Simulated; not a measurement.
# How the atoms sit in AlRh

AlRh (space group Pm3̄m, No. 221), a = 2.972 Å. This is the relaxed structure, by PBEsol.

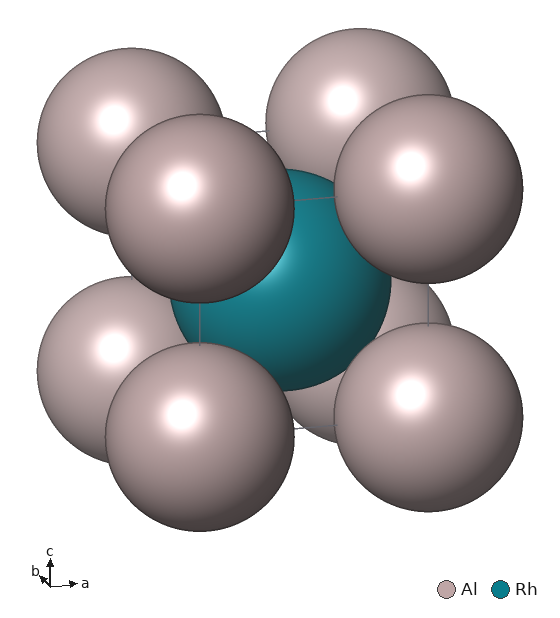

Balls are drawn so that nearest neighbours touch.

Around each Al lie eight Rh, at the corners of a regular cube, 2.57 Å away. Each Rh has eight Al and six Rh neighbours, eight at 2.57 Å and six at 2.97 Å.

With 1 formula unit in a cell of 26.2 Å³ the density is 8.22 g/cm³. The run says nothing on whether this crystal structure is the stable one.

Measured cost: 1.4 s on 4 threads of Arm Neoverse V2, shared host (cell relaxation, PBEsol, AlRh, 2 atoms, k-mesh 12×12×12, cutoff 420 eV).
